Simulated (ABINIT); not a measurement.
# SrHfO₃: electron bands

SrHfO₃, cubic, space group Pm3̄m (No. 221), a = 4.114 Å. The bands below were calculated in ABINIT with the LDA functional (a plane-wave cutoff of 980 eV). Dots are the computed points. Zero is the top of the valence band.

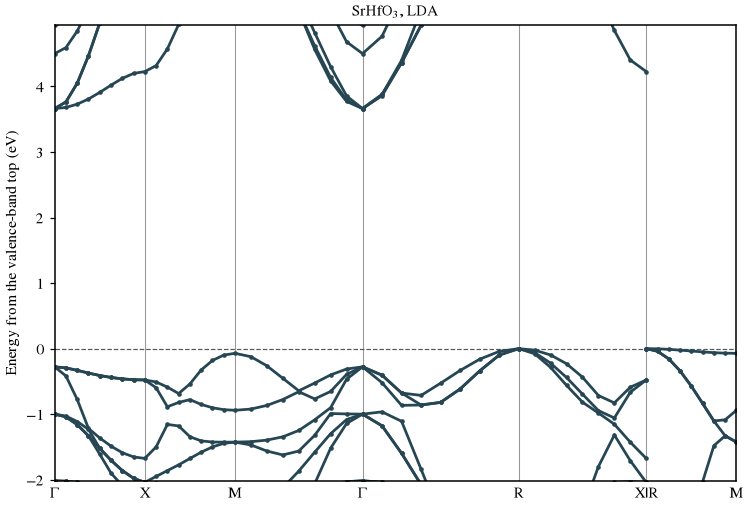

**Where on the path is the highest filled state?** At R.

**Where is the bottom of the conduction band?** At Γ.

**Is the gap on this path direct, and how large is it?** Indirect, 3.66 eV; the smallest vertical gap is 3.94 eV.

LDA as a rule gives too small a gap, so the measured one is probably larger. No spin–orbit coupling is included, which for Hf changes the bands noticeably.

Wall times in the study that this comes from, which may hold more runs than are used here (ABINIT, LDA, SrHfO3, 5 atoms, cutoff 36 Ha), all on 8 MPI ranks of Arm Neoverse V2, shared host:

| run | k-mesh | wall time |
| --- | --- | --- |
| SCF | 6×6×6 | 20 s |
| bands | – | 22 s |

Each time is that of one step. Some steps read the files of earlier runs, which need not all be listed here.
